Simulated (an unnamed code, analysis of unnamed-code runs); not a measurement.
**Formation energy and levels of the antisite S_Zn in Al2ZnS4 (Fd-3m)**

Aim: at which Fermi levels does S_Zn in Al2ZnS4 (Fd-3m) change its charge? The model is a cell of 56 host atoms with 1 Zn taken out and 1 S put in.

Program: the unnamed code. Level of theory: place-levels on PBEsol runs: charge-transition levels and formation energies with image-charge correction and potential alignment at the atomic sites; PAW set soft_1. Results are calculated unless marked as measured.

**1. The structure**

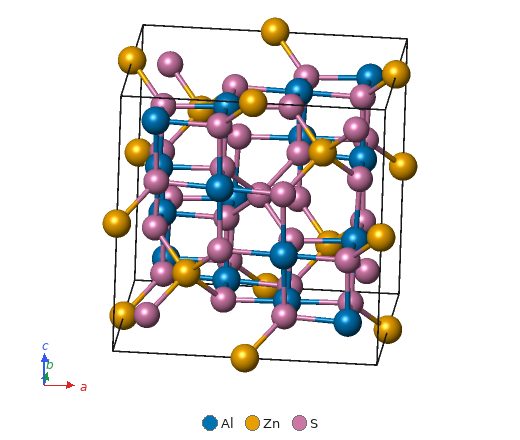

Start, viewed slightly off an axis; aluminium blue, zinc orange, sulfur pink. Some periodic images of atoms are drawn too.

The cell holds 56 atoms: 16 Al, 7 Zn and 33 S. Its edges and angles: a = 9.974 Å, b = 9.974 Å, c = 9.974 Å, α = 90.0°, β = 90.0°, γ = 90.0°. It derives from Al2ZnS4 (space group Fd-3m). Nearest the centre at fractional (0.750, 0.750, 0.250): S20 at 0.00 Å, S56 at 2.32 Å, S52 at 2.32 Å, S28 at 2.32 Å, S36 at 2.32 Å, Al15 at 4.13 Å, Al2 at 4.13 Å, Al3 at 4.13 Å.

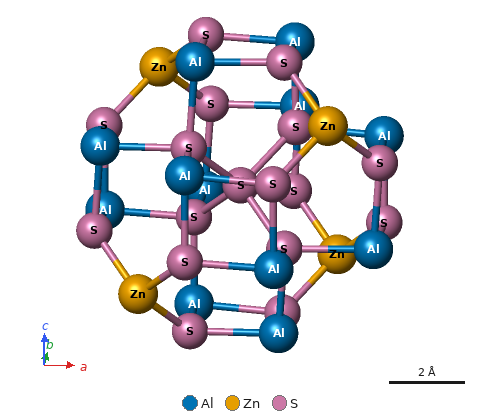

The atoms within 5 Å of the centre.

Known beforehand: the electronic dielectric constant, 6.54, and the static one, 11.03, from a response run on this crystal (DFPT, PBEsol) at that run's own cell.

The cell's shortest repeat is 10.0 Å.

**2. What was run first**

A transition level is the Fermi level at which two charge states cost the same, so each charge needs its own total energy, at its own relaxed structure.

Each atom starts 0.05 Å or so off its site in a random direction: a symmetric start keeps its symmetry, and would miss off-centre moves and Jahn–Teller distortions. Forces are taken at the zone centre alone. The cell holds 1 electron fewer than the neutral one, with a uniform background that keeps it neutral on the whole. The electron count is odd, so at least one spin is unpaired; this run locks the moment at 1 μB.

The sampling was tested on the host first: at the k-points planned (1x1x1 Gamma-centred) its energy lies 0.037 eV an atom from the dense-mesh value, so the final energies take a denser sampling.

One state's input; the others differ in charge, spin, start and seed, and in occupations where the table says so.

Input file qp1_M1.relax_smeared/input.yaml:

```yaml
crystal:
  lattice:
    - [9.97351626, 0.0, 0.0]
    - [0.0, 9.97351626, 0.0]
    - [0.0, 0.0, 9.97351626]
  atoms:
    - { symbol: Al, position: [0.375, 0.375, 0.625] }
    - { symbol: Al, position: [0.375, 0.875, 0.125] }
    - { symbol: Al, position: [0.875, 0.375, 0.125] }
    - { symbol: Al, position: [0.875, 0.875, 0.625] }
[... 1 atom line left out ...]
    - { symbol: Al, position: [0.375, 0.625, 0.375] }
    - { symbol: Al, position: [0.875, 0.125, 0.375] }
    - { symbol: Al, position: [0.875, 0.625, 0.875] }
[... 1 atom line left out ...]
    - { symbol: Al, position: [0.125, 0.625, 0.125] }
    - { symbol: Al, position: [0.625, 0.125, 0.125] }
    - { symbol: Al, position: [0.625, 0.625, 0.625] }
[... 1 atom line left out ...]
    - { symbol: Al, position: [0.125, 0.875, 0.375] }
    - { symbol: Al, position: [0.625, 0.375, 0.375] }
    - { symbol: Al, position: [0.625, 0.875, 0.875] }
[... 3 atom lines left out ...]
    - { symbol: S, position: [0.75, 0.75, 0.25] }
[... 7 atom lines left out ...]
    - { symbol: S, position: [0.88407402, 0.61592598, 0.11592598] }
[... 7 atom lines left out ...]
    - { symbol: S, position: [0.88407402, 0.88407402, 0.38407402] }
[... 6 atom lines left out ...]
    - { symbol: S, position: [0.63407402, 0.36592598, 0.13407402] }
[... 2 atom lines left out ...]
    - { symbol: S, position: [0.13407402, 0.63407402, 0.36592598] }
[... 1 atom line left out ...]
    - { symbol: S, position: [0.63407402, 0.63407402, 0.86592598] }
[... 3 atom lines left out ...]
    - { symbol: S, position: [0.61592598, 0.88407402, 0.11592598] }
[... 3 atom lines left out ...]
    - { symbol: S, position: [0.61592598, 0.61592598, 0.38407402] }
  host:
    repeats: [1, 1, 1]
    atoms:
      - { symbol: Al, position: [0.375, 0.375, 0.625] }
      - { symbol: Al, position: [0.375, 0.875, 0.125] }
      # ... 54 more atoms of the perfect host
total_charge: 1
basis:
  ecutwfc: 420
  xc_grid: 2
hamiltonian:
  xc: pbesol
  pseudopotentials: { kind: paw, paw: { folder: soft_1 }, xc_functional: pbe }
kpoints:
  mp_grid: { grid: [1, 1, 1] }
magnetization:
  spin_polarized: true
  initial_magnetization: 1
  spin_locking: { lock_magnetization: hard }
scf:
  occupations: { method: fermi_dirac, width: 0.01 }
  max_iter: 60
output:
  forces: true
  charged_corrections:
    epsilon: 6.54
    static_epsilon: 11.03
    defect_position: [0.75, 0.75, 0.25]
relax:
  f_tol: 0.01
  max_steps: 80
  random_displacement: { amplitude: 0.05, seed: 9094 }
checkpoint:
  write: "../qp1_M1.relax_smeared.run"
  compress: false
  write_wavefunctions: true
  write_every: 100000
```

Command:

```
$ dft run input.yaml --threads 4 --pin off --max-ram 7536MiB --backend cpu --events-out ev --progress --plain --runs-dir out
```

Defect states can disperse in a cell of this size, so the energy is taken again at a 2×2×2 shifted mesh, on the relaxed structure.

The run of this state that the levels use, under PBEsol:

Input file qp1_M1.point/input.yaml:

```yaml
crystal:
  checkpoint: "../qp1_M1.relax_smeared.run"
  host: checkpoint
total_charge: 1
basis:
  ecutwfc: 420
  xc_grid: 2
hamiltonian:
  xc: pbesol
  pseudopotentials: { kind: paw, paw: { folder: soft_1 }, xc_functional: pbe }
kpoints:
  mp_grid: { grid: [2, 2, 2], shift: [0.5, 0.5, 0.5] }
magnetization:
  spin_polarized: true
  initial_magnetization: 1
  spin_locking: { lock_magnetization: hard }
scf:
  occupations: { method: fermi_dirac, width: 0.01 }
  max_iter: 60
output:
  forces: true
  eigenvalues: true
  charged_corrections:
    epsilon: 6.54
    static_epsilon: 11.03
    defect_position: [0.75, 0.75, 0.25]
  eigenstates: { localisation: true }
  populations: true
  efg: {}
  band_densities: [{ bands: [v1, v1] }, { bands: [c1, c1] }]
  write_density: true
  write_potential: true
  volumetric_format: npy
checkpoint:
  read: "../qp1_M1.relax_smeared.run"
  write: "../qp1_M1.point.run"
  compress: false
  write_wavefunctions: false
  write_every: 100000
```

Relaxations under PBEsol at the zone centre alone; times on 4 threads of Arm Neoverse V2, shared host:

```
charge  moment (μB)  occupations    outcome  steps  largest displacement against the far atoms (Å)     time
     0            0  fermi-dirac  converged      9                                            0.74     46 s
    +1            1  fermi-dirac  converged     12                                            0.45  2.2 min
```

Single points under PBEsol at a 2×2×2 shifted mesh; times on 4 threads of Arm Neoverse V2, shared host:

```
charge  moment (μB)  occupations    outcome     time
     0            0  fermi-dirac  converged     93 s
    +1            1  fermi-dirac  converged  3.7 min
```

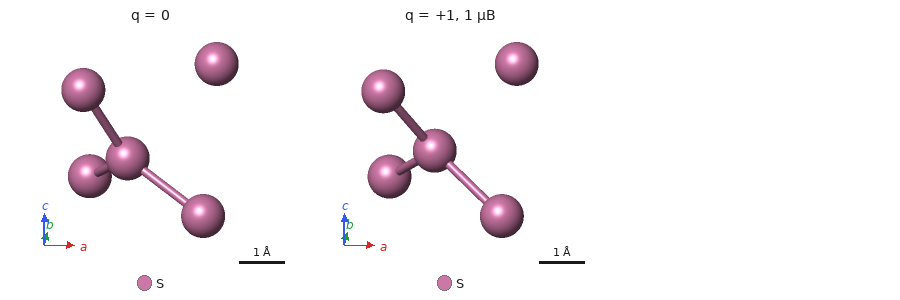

The structures near the centre after relaxation with PBEsol, by charge. Bonds to atoms that aren't drawn are left out.

Distances (Å) from S20 to the nearest atoms after relaxation with PBEsol:

```
charge  moment (μB)      1.      2.      3.      4.      5.      6.
     0            0  S 2.27  S 2.27  S 2.27  S 3.11  S 3.54  S 3.54
    +1            1  S 2.28  S 2.28  S 2.29  S 2.87  S 3.76  S 3.76
```

**3. Levels against the band edges, PBEsol**

A charged cell interacts with its images and the background, and its potential has another zero than the host's. place-levels removes the first by a point-charge model, screened by the static dielectric constant since the ions have relaxed around the charge, and the second by comparing potentials at atoms far from the defect.

The host is a run of the defect-free crystal in the same cutoffs, grids and k-points, so that basis and sampling errors cancel in part in the differences. Its band edges come from a run of the primitive cell that searches the zone for them. Chemical potentials are energies per atom of Zn (hcp) and S (S12 rings, Pnnm, not the stable S8 form), run with the same functional and cutoff.

Input file levels.point.yaml:

```yaml
host:
  run: host.point.run
  levels_from: { run: edges.point.run }
states: [q0.point.run, qp1_M1.point.run]
geometry_from:
  q0.point.run: q0.relax_smeared.run
  qp1_M1.point.run: qp1_M1.relax_smeared.run
  host.point.run: host.relax.run
chemical_potentials:
  Zn:
    energy: -3280.905506
    dataset: "<sha256 of the dataset>"
  S:
    energy: -884.879195
    dataset: "<sha256 of the dataset>"
epsilon: 6.54
static_epsilon: 11.03
vertical:
  - { from: qp1_M1.point.run, to: qp1_M1.point_neutral.run }
```

Command:

```
$ dft place-levels levels.point.yaml -- --threads 4 --pin off --max-ram 7536MiB
```

Numbers of over 12 decimals in the logs are rounded to 6 here.

What it wrote:

```text
(+1/0) 0.261 eV above the valence edge, 2.112 eV under the conduction edge
formation energy of charge +1: +3.234 eV with the Fermi level at the valence edge
formation energy of charge 0: +3.494 eV with the Fermi level at the valence edge
vertical +1 to 0: no energy, since no alignment is typed
  the change from vertical[0].from (qp1_M1.point.run) to vertical[0].to (qp1_M1.point_neutral.run): by its spins about the atoms it stands at 0.796 0.796 0.297, with an rms radius of about 3.2 Å (1.9 1.9 1.9 Å across the planes of the cell's vectors); [...]
  edges by pbesol of host.levels_from (edges.point.run), its mesh sampled to repeats of 35.26 Å (the valence edge +0.101 eV and the conduction edge -0.305 eV from those of the host's own run), gap 2.373 eV; the host is sampled to repeats of 28.21 Å
  the defect's cells are sampled to repeats of 28.21 Å, like sampling
  charge +1: -60623.4909 eV with its correction of +0.114 eV, at epsilon 11.03, aligned at sites: -0.0718 eV, mean over 23 atomic sites at or beyond 4.99 Å from the defect at [0.7500, 0.7500, 0.2500], with -0.000000 for the charge's moments and without [...]
  charge 0: +0.000 eV for its dipole among its images, +0.000 omitted
  of states[1] (qp1_M1.point.run): it parts from the run at its places by a charge that spreads by about 1.9 Å along one vector (1.7 Å or more is wide), by the spins about the atoms, where the cell does not tell a trapped carrier from a band state. [...]
  of vertical[0].from (qp1_M1.point.run): its sublattices stand up to 0.0201 Å off the host's, which by the two runs' forces adds about +0.01 eV to its energy against the host's, and moves the band edges: relax the crystal first, and build the cells on it; [...]
```

It took 0.23 s on 4 threads of Arm Neoverse V2, shared host.

Levels between the charges placed, in eV above the valence top:

```
        gap (eV)  (+1/0)
PBEsol      2.37    0.26
```

Corrections by state:

```
charge  moment (μB)  image terms and alignment (eV)  band filling (eV)  ε used  over the lowest of its charge, as the program ranks them, band filling apart (eV)
    +1          1.0                           0.114                  -   11.03                                                                              0.000
     0          0.0                           0.000                  -       -                                                                              0.000
```

The charged structures listed were also run neutral, and place-levels reads from each pair, by the potential or the spins, how wide the charge is by which they differ; that can be the carrier of either run.

```
charge  rms radius (Å)  spread where it is widest against the cell (Å)  wide from (Å)  reading
    +1             3.2                                            1.86           1.73     wide
```

The neutral runs of these pairs need not share the spin of the lowest neutral state, and very wide values only mean spread over the cell.

From the program's caveats on the states, each cut to its opening words:

- charge +1 (1 μB): it parts from the run at its places by a charge that spreads by about 1.9 Å along one vector (1.7 Å or more is wide), by the spins about the atoms, where the [...]
- charge +1 (1 μB): its sublattices stand up to 0.0201 Å off the host's, which by the two runs' forces adds about +0.01 eV to its energy against the host's, and moves the band [...]

Chemical potentials of the elements' reference phases, run alike. Formation energy by charge state (elemental references; gap 2.37 eV):

```
charge  at valence top (eV)  at conduction bottom (eV)  correction included (eV)
    +1                 3.23                       5.61                      0.11
     0                 3.49                       3.49                      0.00
```

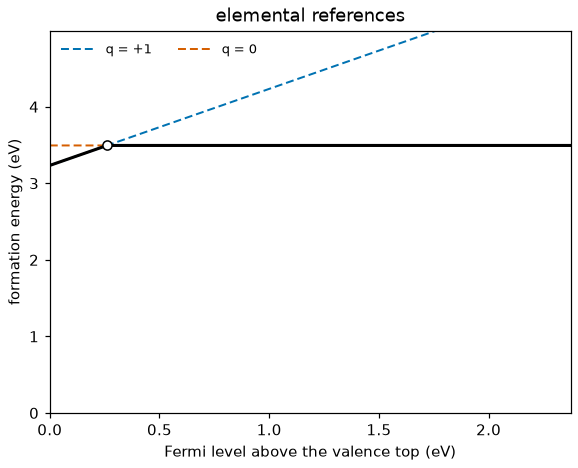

Formation energy against Fermi level; the thick line follows the lowest charge state and circles mark the transition levels.

**4. Effect of the sampling**

The relaxations' own energies give the levels at their sampling, for comparison.

Input file levels.relax_mesh.yaml:

```yaml
host:
  run: host.relax.run
  levels_from: { run: edges.relax.run }
states: [q0.relax_smeared.run, qp1_M1.relax_smeared.run]
chemical_potentials:
  Zn:
    energy: -3280.905506
    dataset: "<sha256 of the dataset>"
  S:
    energy: -884.879195
    dataset: "<sha256 of the dataset>"
```

Command:

```
$ dft place-levels levels.relax_mesh.yaml -- --threads 4 --pin off --max-ram 7536MiB
```

What it wrote:

```text
(+1/0) 0.216 eV above the valence edge, 2.157 eV under the conduction edge
formation energy of charge +1: +2.721 eV with the Fermi level at the valence edge
formation energy of charge 0: +2.938 eV with the Fermi level at the valence edge
  edges by pbesol of host.levels_from (edges.relax.run), its mesh sampled to repeats of 35.26 Å (the valence edge -0.002 eV and the conduction edge -0.007 eV from those of the host's own run), gap 2.373 eV; the host is sampled to repeats of 9.97 Å
[... the lines on each state left out ...]
```

Elapsed: 0.17 s, on 4 threads.

Levels between neighbouring charges, in eV above the valence top:

```
                       gap (eV)  (+1/0)
the zone centre alone      2.37    0.22
 a 2×2×2 shifted mesh      2.37    0.26
```

Going from the zone centre alone to a 2×2×2 shifted mesh moves the levels that carry no band-filling term by up to 0.04 eV and formation energies against the elements by up to 0.56 eV.

**5. Summary of results**

```
gap of the host                                                             : 2.37 eV (PBEsol)
level (plus 1/0)                                                            : 0.26 eV above the valence top
lowest of the charges placed, just above the valence top (0.02 eV)          : +1
lowest of the charges placed, just below the conduction bottom (0.02 eV)    : 0
lowest formation energy at mid-gap of the charges run, elemental references : 3.49 eV
```

What this shows: Of the charges placed (0 and +1), the lowest changes at 0.26 eV (+1/0) above the valence top, in a gap of 2.37 eV. Charges above +1 and below 0 were not placed, so these runs say nothing of levels that involve them. States placed: +1 at 1 μB; 0 at 0 μB. Other spin states or structures, where not listed, weren't placed. Going from the zone centre alone to a 2×2×2 shifted mesh moves the levels that carry no band-filling term by up to 0.04 eV and formation energies against the elements by up to 0.56 eV. What this leaves open: PBEsol makes the gap too small and tends to spread out bound carriers; force components of up to 0.11 eV/Å remain in a run at the final settings.

[Logs are printed without paths, hosts, clocks, repeated set-up lines and the standing remarks that a program may print on its own settings, such as how far it seeks lower states.]

[Hosts, paths, dates, database ids (printed as entryN), source tags and the programs' standing remarks are cut or masked in the printed files.]

[Where a table of states has a column of steps, it counts the stored structures, which are thinned; the runs took as many ionic steps or more.]

[A defect's name tells the site on which it was built; relaxed atoms can leave that site.]

[For some hosts the program warned that the k-mesh of the response run may be too coarse for force constants and the static dielectric constant; such warnings are not shown here.]
